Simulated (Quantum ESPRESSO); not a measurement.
# BN: electronic free energy of the static lattice less the lowest against volume, fitted and tested on a withheld row

System: BN, 1 B and 1 N in the cell, space group F-43m. From the study “BN (F-43m): phonons against volume”.

Method: DFT PBE, scalar-relativistic, plane waves, GBRV ultrasoft pseudopotentials (Quantum ESPRESSO 7.5). Settings shared by all rows: cutoff 45 Ry, 12×12×12 k-mesh, fixed occupations, SCF threshold 1.00e-12 Ry. The q-mesh is coarse, and the expansion can converge slowly with it.

Each row is one run; the cell is scaled evenly and the fractional positions agree within 0.0002.

Computed values, one withheld (times on 8 MPI ranks of Arm Neoverse N1, shared host):

```csv
volume (Å³/atom),electronic free energy of the static lattice less the lowest (meV/atom),time
5.7726,6.62,2.2 s
5.8618,1.64,2.2 s
5.9511,0.00,2.2 s
6.0404,1.46,2.4 s
6.1296,5.81,2.4 s
6.2189,12.86,2.7 s
6.3082,?,2.5 s
```

Q: Choose a law, fit it, and give the withheld electronic free energy of the static lattice less the lowest (volume = 6.3082 Å³/atom).

**Law.** Energy against volume follows the Birch–Murnaghan form, which is a polynomial in the Eulerian strain: third order, a cubic in t = (V/6.0404)^(−2/3) − 1. In symbols, E = c0 + c1 t + c2 t² + c3 t³, with electronic free energy of the static lattice less the lowest in meV/atom.

**Fit.** Least squares on 6 rows gives c0 = 1.4605, c1 = -298.753, c2 = 15261.9 and c3 = -1708.02.

```csv
volume (Å³/atom),t,computed,fit,computed − fit
5.7726,0.030693,6.62,6.619,0.001
5.8618,0.020211,1.64,1.642,-0.002
5.9511,0.0099789,0.00,-0.003,0.003
6.0404,0,1.46,1.460,0.000
6.1296,-0.0097252,5.81,5.811,-0.001
6.2189,-0.019228,12.86,12.860,0.000
```

The slope vanishes at t = 0.009804, so the minimum lies at V = 6.0404 × (1 + t)^(−3/2) = 5.953 Å³/atom. There B = V d²E/dV² = (4/9)(1 + t)² (d²E/dt²) / V = 371 GPa.

**Prediction.** At volume = 6.3082 Å³/atom, t = -0.028506, so the law predicts 22.418 meV/atom. The computed value is 22.42 meV/atom, within one unit of its last digit of the prediction. The row lies beyond the fitted rows, so this is an extrapolation. The miss is of the size of the rounding of the printed values.

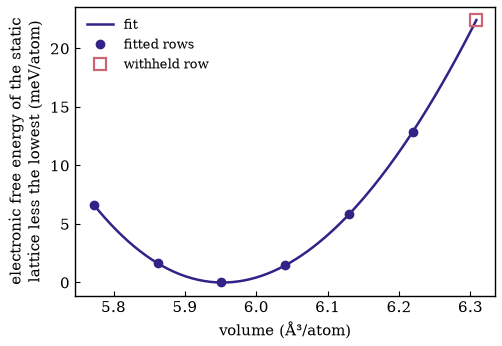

The rows, the fitted law and the withheld row.

[Logs are printed without paths, hosts, clocks, repeated set-up lines and the standing remarks that a program may print on its own settings, such as how far it seeks lower states.]

[Hosts, paths, dates, database ids (printed as entryN), source tags and the programs' standing remarks are cut or masked in the printed files.]

[A step with changed settings may run another functional than the one named; its input shows which.]
